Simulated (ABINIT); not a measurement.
Run report: IrB, geometry relaxation (part 1 of 2)

System: IrB (P-6m2, 2 atoms in the cell).
Method: Kohn-Sham DFT of a periodic cell, LDA, HGH LDA, no spin polarisation (ABINIT 10.8.3).

The structure derives from a Materials Project entry.

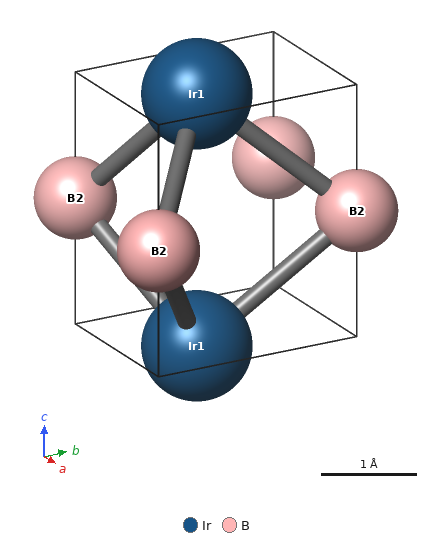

*The input geometry (ball-and-stick view of the cell of the calculation, seen slightly off an axis; atoms are numbered from 1 in the order of the input). An atom can appear more than once, as a periodic image.*

## Input
```
# Pseudopotentials
pp_dirpath "./"
pseudos "Ir.hgh, B.hgh"

# Structure
acell 3.0421080792 3.0421080792 2.70297231 Angstrom
rprim
     1.0000000000     0.0000000000     0.0000000000
    -0.5000000000     0.8660254038     0.0000000000
     0.0000000000     0.0000000000     1.0000000000
ntypat 2
znucl 77 5
natom 2
typat 1 2
chkprim 0
chksymtnons 0
tolsym 1.0e-6
xred
            2/3            1/3            0.0
            0.0            0.0            1/2

# Plane-wave basis
ecut 870.764360 eV
ecutsm 0.5

# k points
kptopt 1
ngkpt 8 8 8
nshiftk 1
shiftk 0.0 0.0 0.0

# Exchange and correlation
ixc 7

# Bands and occupations
nband 10
occopt 3
tsmear 0.05 eV

# SCF cycle
nstep 80
tolvrs 1.0e-12

# Output
iomode 3
prteig 0
prtebands 0
prtwf 0
prtden 0

# Relaxation
ionmov 2
optcell 2
ntime 50
tolmxf 2.0e-5
dilatmx 1.08
```

Run on 1 thread of Arm Neoverse V1, 24 GiB of memory available, shared host.

Launch command:
```bash
abinit run.abi > log 2>&1
```

## Log
```
.Version 10.8.3 of ABINIT
 Symmetries : space group P-6 m 2 (#187); Bravais hP (primitive hexag.)
================================================================================
 Values of the parameters that define the memory need of the present run
     intxc =       0    ionmov =       2      iscf =       7    lmnmax =       6
     lnmax =       6     mgfft =      32  mpssoang =       3    mqgrid =    3001
     natom =       2  nloc_mem =       1    nspden =       1   nspinor =       1
    nsppol =       1      nsym =      12    n1xccc =       0    ntypat =       2
    occopt =       3   xclevel =       1
       mpw =        1618          nfft =       30720          nkpt =          50
================================================================================
================================================================================

--------------------------------------------------------------------------------
------------- Echo of variables that govern the present computation ------------
--------------------------------------------------------------------------------
 -outvars: echo values of preprocessed input variables --------
            acell      5.7487511151E+00  5.7487511151E+00  5.1078773918E+00 Bohr
              amu      1.92220000E+02  1.08110000E+01
          chkprim           0
      chksymtnons           0
          dilatmx      1.08000000E+00
             ecut      3.20000000E+01 Hartree
           ecutsm      5.00000000E-01 Hartree
           ionmov           2
              ixc           7
         kptrlatt        8    0    0      0    8    0      0    0    8
          kptrlen      4.08630191E+01
            natom           2
            nband          10
            ngfft          32      32      30
             nkpt          50
            nstep          80
             nsym          12
            ntime          50
           ntypat           2
           occopt           3
          optcell           2
           prtden           0
        prtebands           0
           prteig           0
            prtwf           0
            rprim      1.0000000000E+00  0.0000000000E+00  0.0000000000E+00
                      -5.0000000000E-01  8.6602540380E-01  0.0000000000E+00
                       0.0000000000E+00  0.0000000000E+00  1.0000000000E+00
          spgroup         187
           tolmxf      2.00000000E-05
           tolsym      1.00000000E-06
           tolvrs      1.00000000E-12
           tsmear      1.83746611E-03 Hartree
            typat      1  2
           xangst      1.5210540396E+00  8.7818095923E-01  0.0000000000E+00
                       0.0000000000E+00  0.0000000000E+00  1.3514861550E+00
            xcart      2.8743755575E+00  1.6595215019E+00  0.0000000000E+00
                       0.0000000000E+00  0.0000000000E+00  2.5539386959E+00
             xred      6.6666666667E-01  3.3333333333E-01  0.0000000000E+00
                       0.0000000000E+00  0.0000000000E+00  5.0000000000E-01
            znucl       77.00000    5.00000

================================================================================

 chkinp: Checking input parameters for consistency.

================================================================================
== DATASET  1 ==================================================================

--- !DatasetInfo
iteration_state: {dtset: 1, }
dimensions: {natom: 2, nkpt: 50, mband: 10, nsppol: 1, nspinor: 1, nspden: 1, mpw: 1618, }
cutoff_energies: {ecut:  32.0, pawecutdg:  -1.0, }
electrons: {nelect:   1.20000000E+01, charge:   0.00000000E+00, occopt:   3.00000000E+00, tsmear:   1.83746611E-03, }
meta: {optdriver: 0, ionmov: 2, optcell: 2, iscf: 7, paral_kgb: 0, }
...

 Exchange-correlation functional for the present dataset will be:
  LDA: Perdew-Wang 92 LSD fit to Ceperley-Alder data - ixc=7
  J.P.Perdew and Y.Wang, PRB 45, 13244 (1992)

 Real(R)+Recip(G) space primitive vectors, cartesian coordinates (Bohr,Bohr^-1):
 R(1)=  5.7487511  0.0000000  0.0000000  G(1)=  0.1739508  0.1004306  0.0000000
 R(2)= -2.8743756  4.9785645  0.0000000  G(2)=  0.0000000  0.2008611  0.0000000
 R(3)=  0.0000000  0.0000000  5.1078774  G(3)=  0.0000000  0.0000000  0.1957760
 Unit cell volume ucvol=  1.4619015E+02 bohr^3
 Angles (23,13,12)=  9.00000000E+01  9.00000000E+01  1.20000000E+02 degrees

 getcut: wavevector=  0.0000  0.0000  0.0000  ngfft=  32  32  30
         ecut(hartree)=     37.325   => boxcut(ratio)=   2.02401

--- Pseudopotential description ------------------------------------------------
- pspini: atom type   1  psp file is ./Ir.hgh
  77.00000   9.00000     10605                znucl, zion, pspdat
    3    1    2    0      2001   0.00000      pspcod,pspxc,lmax,lloc,mmax,r2well

 pspatm : COMMENT -
  the projectors are not normalized,
  so that the KB energies are not consistent with
  definition in PRB44, 8503 (1991).
  However, this does not influence the results obtained hereafter.

- pspini: atom type   2  psp file is ./B.hgh
   5.00000   3.00000     10605                znucl, zion, pspdat
    3    1    1    0      2001   0.00000      pspcod,pspxc,lmax,lloc,mmax,r2well

 pspatm : COMMENT -
  the projectors are not normalized,
  so that the KB energies are not consistent with
  definition in PRB44, 8503 (1991).
  However, this does not influence the results obtained hereafter.

   8.06126102E+02                                ecore*ucvol(ha*bohr**3)
--------------------------------------------------------------------------------

================================================================================

=== [ionmov= 2] Broyden-Fletcher-Goldfarb-Shanno method (forces)
================================================================================

--- Iteration: ( 1/50) Internal Cycle: (1/1)
--------------------------------------------------------------------------------

---SELF-CONSISTENT-FIELD CONVERGENCE--------------------------------------------

--- !BeginCycle
iteration_state: {dtset: 1, itime: 1, icycle: 1, }
solver: {iscf: 7, nstep: 80, nline: 4, wfoptalg: 0, }
tolerances: {tolvrs: 1.00E-12, }
...

     iter   Etot(hartree)      deltaE(h)  residm     vres2
 ETOT  1  -22.857895877195    -2.286E+01 1.940E-01 1.231E+03
 ETOT  2  -22.796329197886     6.157E-02 3.581E-02 1.516E+03
 ETOT  3  -23.195281110457    -3.990E-01 1.367E-02 1.006E+01
 ETOT  4  -23.197786168891    -2.505E-03 5.332E-03 1.290E-01
 ETOT  5  -23.197813967134    -2.780E-05 1.174E-03 6.349E-03
 ETOT  6  -23.197815247546    -1.280E-06 1.568E-03 6.900E-05
 ETOT  7  -23.197815263671    -1.613E-08 3.529E-04 3.569E-06
 ETOT  8  -23.197815264421    -7.499E-10 2.943E-04 1.594E-08
 ETOT  9  -23.197815264424    -3.560E-12 1.083E-04 1.061E-10
 ETOT 10  -23.197815264425    -8.882E-14 5.876E-05 2.310E-13

 At SCF step   10       vres2   =  2.31E-13 < tolvrs=  1.00E-12 =>converged.

 Cartesian components of stress tensor (hartree/bohr^3)
  sigma(1 1)=  1.80494319E-04  sigma(3 2)=  0.00000000E+00
  sigma(2 2)=  1.80494317E-04  sigma(3 1)=  0.00000000E+00
  sigma(3 3)=  1.47913161E-04  sigma(2 1)=  0.00000000E+00

--- !ResultsGS
iteration_state: {dtset: 1, itime: 1, icycle: 1, }
comment   : Summary of ground state results
lattice_vectors:
- [  5.7487511,   0.0000000,   0.0000000, ]
- [ -2.8743756,   4.9785645,   0.0000000, ]
- [  0.0000000,   0.0000000,   5.1078774, ]
lattice_lengths: [   5.74875,    5.74875,    5.10788, ]
lattice_angles: [ 90.000,  90.000, 120.000, ] # degrees, (23, 13, 12)
lattice_volume:   1.4619015E+02
convergence: {deltae: -8.882E-14, res2:  2.310E-13, residm:  5.876E-05, diffor: null, }
etotal    :  -2.31978153E+01
entropy   :   0.00000000E+00
fermie    :   1.32220902E-01
cartesian_stress_tensor: # hartree/bohr^3
- [  1.80494319E-04,   0.00000000E+00,   0.00000000E+00, ]
- [  0.00000000E+00,   1.80494317E-04,   0.00000000E+00, ]
- [  0.00000000E+00,   0.00000000E+00,   1.47913161E-04, ]
pressure_GPa:  -4.9908E+00
xred      :
- [  6.6667E-01,   3.3333E-01,   0.0000E+00, Ir]
- [  0.0000E+00,   0.0000E+00,   5.0000E-01,  B]
cartesian_forces: # hartree/bohr
- [ -1.87355143E-28,  -1.08169542E-28,  -0.00000000E+00, ]
- [  1.87355143E-28,   1.08169542E-28,  -0.00000000E+00, ]
force_length_stats: {min:   2.16339085E-28, max:   2.16339085E-28, mean:   2.16339085E-28, }
...

 Integrated electronic density in atomic spheres:
 ------------------------------------------------
 Atom  Sphere_radius  Integrated_density
    1        2.00000          5.63098505
    2        2.00000          2.52980649

---OUTPUT-----------------------------------------------------------------------

 Cartesian coordinates (xcart) [bohr]
  2.87437555754969E+00  1.65952150193321E+00  0.00000000000000E+00
  0.00000000000000E+00  0.00000000000000E+00  2.55393869590615E+00
 Reduced coordinates (xred)
  6.66666666666667E-01  3.33333333333333E-01  0.00000000000000E+00
  0.00000000000000E+00  0.00000000000000E+00  5.00000000000000E-01
 Cartesian forces (fcart) [Ha/bohr]; max,rms= 1.87355E-28 1.24903E-28 (free atoms)
 -1.87355143351537E-28 -1.08169542446127E-28 -0.00000000000000E+00
  1.87355143351537E-28  1.08169542446127E-28 -0.00000000000000E+00
 Gradient of E wrt nuclear positions in reduced coordinates (gred)
  1.07705808926175E-27  1.57726048109079E-44  0.00000000000000E+00
 -1.07705808926175E-27 -1.57726048109079E-44 -0.00000000000000E+00
 Scale of Primitive Cell (acell) [bohr]
  5.74875111509938E+00  5.74875111509938E+00  5.10787739181231E+00
 Real space primitive translations (rprimd) [bohr]
  5.74875111509938E+00  0.00000000000000E+00  0.00000000000000E+00
 -2.87437555754969E+00  4.97856450579964E+00  0.00000000000000E+00
  0.00000000000000E+00  0.00000000000000E+00  5.10787739181231E+00
 Unitary Cell Volume (ucvol) [Bohr^3]=  1.46190149211915E+02
 Angles (23,13,12)= [degrees]
  9.00000000000000E+01  9.00000000000000E+01  1.19999999999554E+02
 Lengths [Bohr]
  5.74875111509938E+00  5.74875111517685E+00  5.10787739181231E+00
 Stress tensor in cartesian coordinates (strten) [Ha/bohr^3]
  1.80494318737998E-04  0.00000000000000E+00  0.00000000000000E+00
  0.00000000000000E+00  1.80494317375969E-04  0.00000000000000E+00
  0.00000000000000E+00  0.00000000000000E+00  1.47913161417282E-04
 Total energy (etotal) [Ha]= -2.31978152644246E+01

--- Iteration: ( 2/50) Internal Cycle: (1/1)
--------------------------------------------------------------------------------

---SELF-CONSISTENT-FIELD CONVERGENCE--------------------------------------------

--- !BeginCycle
iteration_state: {dtset: 1, itime: 2, icycle: 1, }
solver: {iscf: 7, nstep: 80, nline: 4, wfoptalg: 0, }
tolerances: {tolvrs: 1.00E-12, }
...

     iter   Etot(hartree)      deltaE(h)  residm     vres2
 ETOT  1  -23.197930501341    -2.320E+01 1.184E+01 4.143E-01
 ETOT  2  -23.197918052124     1.245E-05 5.429E-04 3.479E-01
 ETOT  3  -23.198007734549    -8.968E-05 3.881E-04 1.554E-02
 ETOT  4  -23.198011501110    -3.767E-06 1.421E-04 2.562E-05
 ETOT  5  -23.198011506127    -5.017E-09 8.191E-05 3.827E-08
 ETOT  6  -23.198011506133    -5.578E-12 4.741E-05 2.961E-10
 ETOT  7  -23.198011506133    -4.263E-14 3.603E-05 3.136E-12
 ETOT  8  -23.198011506133     3.553E-14 2.832E-05 1.424E-14

 At SCF step    8       vres2   =  1.42E-14 < tolvrs=  1.00E-12 =>converged.

 Cartesian components of stress tensor (hartree/bohr^3)
  sigma(1 1)=  2.40395794E-05  sigma(3 2)=  0.00000000E+00
  sigma(2 2)=  2.40395780E-05  sigma(3 1)=  0.00000000E+00
  sigma(3 3)= -4.66068697E-05  sigma(2 1)=  0.00000000E+00

--- !ResultsGS
iteration_state: {dtset: 1, itime: 2, icycle: 1, }
comment   : Summary of ground state results
lattice_vectors:
- [  5.7176226,   0.0000000,   0.0000000, ]
- [ -2.8588113,   4.9516064,   0.0000000, ]
- [  0.0000000,   0.0000000,   5.0852117, ]
lattice_lengths: [   5.71762,    5.71762,    5.08521, ]
lattice_angles: [ 90.000,  90.000, 120.000, ] # degrees, (23, 13, 12)
lattice_volume:   1.4396955E+02
convergence: {deltae:  3.553E-14, res2:  1.424E-14, residm:  2.832E-05, diffor: null, }
etotal    :  -2.31980115E+01
entropy   :   0.00000000E+00
fermie    :   1.37842422E-01
cartesian_stress_tensor: # hartree/bohr^3
- [  2.40395794E-05,   0.00000000E+00,   0.00000000E+00, ]
- [  0.00000000E+00,   2.40395780E-05,   0.00000000E+00, ]
- [  0.00000000E+00,   0.00000000E+00,  -4.66068697E-05, ]
pressure_GPa:  -1.4439E-02
xred      :
- [  6.6667E-01,   3.3333E-01,   0.0000E+00, Ir]
- [  4.3454E-29,   2.1727E-29,   5.0000E-01,  B]
cartesian_forces: # hartree/bohr
- [ -3.76750325E-28,  -2.17516902E-28,  -0.00000000E+00, ]
- [  3.76750325E-28,   2.17516902E-28,  -0.00000000E+00, ]
force_length_stats: {min:   4.35033804E-28, max:   4.35033804E-28, mean:   4.35033804E-28, }
...

 Integrated electronic density in atomic spheres:
 ------------------------------------------------
 Atom  Sphere_radius  Integrated_density
    1        2.00000          5.65874217
    2        2.00000          2.57372306

---OUTPUT-----------------------------------------------------------------------

 Cartesian coordinates (xcart) [bohr]
  2.85881130386670E+00  1.65053547587944E+00  0.00000000000000E+00
  1.86340647186526E-28  1.07583822812177E-28  2.54260586150883E+00
 Reduced coordinates (xred)
  6.66666666666667E-01  3.33333333333333E-01  0.00000000000000E+00
  4.34541090400792E-29  2.17270545194540E-29  5.00000000000000E-01
 Cartesian forces (fcart) [Ha/bohr]; max,rms= 3.76750E-28 2.51167E-28 (free atoms)
 -3.76750325495416E-28 -2.17516901838149E-28 -0.00000000000000E+00
  3.76750325495416E-28  2.17516901838149E-28 -0.00000000000000E+00
 Gradient of E wrt nuclear positions in reduced coordinates (gred)
  2.15411617852351E-27 -7.89797898420785E-44  0.00000000000000E+00
 -2.15411617852351E-27  7.89797898420785E-44 -0.00000000000000E+00
 Scale of Primitive Cell (acell) [bohr]
  5.71762260773341E+00  5.71762260781046E+00  5.08521172301766E+00
 Real space primitive translations (rprimd) [bohr]
  5.71762260773341E+00  0.00000000000000E+00  0.00000000000000E+00
 -2.85881130386670E+00  4.95160642763833E+00  0.00000000000000E+00
  0.00000000000000E+00  0.00000000000000E+00  5.08521172301766E+00
 Unitary Cell Volume (ucvol) [Bohr^3]=  1.43969548887623E+02
 Angles (23,13,12)= [degrees]
  9.00000000000000E+01  9.00000000000000E+01  1.19999999999554E+02
 Lengths [Bohr]
  5.71762260773341E+00  5.71762260781046E+00  5.08521172301766E+00
 Stress tensor in cartesian coordinates (strten) [Ha/bohr^3]
  2.40395793976445E-05  0.00000000000000E+00  0.00000000000000E+00
  0.00000000000000E+00  2.40395779990965E-05  0.00000000000000E+00
  0.00000000000000E+00  0.00000000000000E+00 -4.66068696772445E-05
 Total energy (etotal) [Ha]= -2.31980115061327E+01

 Difference of energy with previous step (new-old):
           Absolute (Ha)=-1.96242E-04
           Relative     =-8.45946E-06

--- Iteration: ( 3/50) Internal Cycle: (1/1)
--------------------------------------------------------------------------------

---SELF-CONSISTENT-FIELD CONVERGENCE--------------------------------------------

--- !BeginCycle
iteration_state: {dtset: 1, itime: 3, icycle: 1, }
solver: {iscf: 7, nstep: 80, nline: 4, wfoptalg: 0, }
tolerances: {tolvrs: 1.00E-12, }
...

     iter   Etot(hartree)      deltaE(h)  residm     vres2
 ETOT  1  -23.198018888342    -2.320E+01 3.564E-03 2.731E-02
 ETOT  2  -23.198022902575    -4.014E-06 1.555E-05 1.825E-04
 ETOT  3  -23.198022899586     2.989E-09 1.795E-05 2.163E-04
 ETOT  4  -23.198022955028    -5.544E-08 1.049E-05 3.902E-06
 ETOT  5  -23.198022955983    -9.543E-10 1.294E-05 5.531E-09
 ETOT  6  -23.198022955984    -1.133E-12 8.788E-06 3.938E-11
 ETOT  7  -23.198022955984    -1.066E-13 1.082E-05 4.354E-13

 At SCF step    7       vres2   =  4.35E-13 < tolvrs=  1.00E-12 =>converged.

 Cartesian components of stress tensor (hartree/bohr^3)
  sigma(1 1)=  1.16736023E-05  sigma(3 2)=  0.00000000E+00
  sigma(2 2)=  1.16736009E-05  sigma(3 1)=  0.00000000E+00
  sigma(3 3)= -2.78235997E-05  sigma(2 1)=  0.00000000E+00
```

Run time: the LDA cell relaxation behind this (2 atoms in its input) needed 72 s of wall time on one thread of Arm Neoverse V1. The machine was shared, so the time is rough.
